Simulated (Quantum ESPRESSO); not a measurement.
# X-ray absorption near the K edge of Zn, by direction of the field

Zinc (Zn) (space group P6₃/mmc, No. 194); a = 2.670 Å and c = 4.966 Å. The absorbing Zn atom has 12 Zn at 2.67 to 2.92 Å as nearest neighbours. Quantum ESPRESSO's XSpectra gave the spectrum, with LDA and dipole transitions into the empty bands. One of the 16 atoms of the repeated cell carries a core hole, and the excited electron sits in the lowest empty state. Each line is drawn as a Lorentzian of 0.83 eV half width that widens to 1.75 eV at 25 eV.

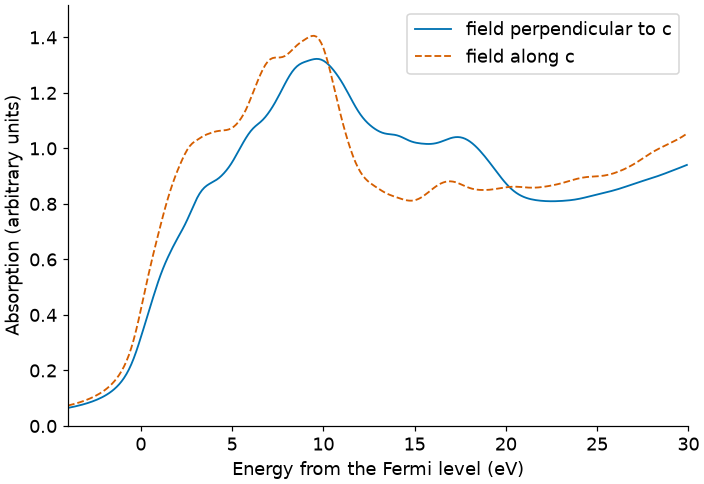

The highest maximum belongs to the field along c, at 9.5 eV; the curve for the field perpendicular to c peaks at 9.6 eV with 94 % of that height. The 1s level is round, so the dependence on direction comes from the empty p states alone. The curves are means over the equivalent atoms of the cell. The holes repeat every 6.8 Å, close enough that they may still act on each other.

Unless a measurement is named, the values are calculated.

Measured cost of the runs behind these results (LDA, Zn, cutoff 62 Ry), all on 8 MPI ranks of Arm Neoverse V1, shared host:

| program | run | atoms | k-mesh | core hole | wall time |
| --- | --- | --- | --- | --- | --- |
| Quantum ESPRESSO's pw.x | SCF | 2 | 11×11×6 | – | 4.4 s |
| Quantum ESPRESSO's pw.x | SCF | 16 | 5×5×5 | XCH | 4.9 min |
| Quantum ESPRESSO's xspectra.x | absorption spectrum | 16 | 5×5×5 | XCH | 14 min |

Each time is that of one step. Some steps read the files of earlier runs, which need not all be listed here.

[This study's Quantum ESPRESSO runs used version 7.5.]
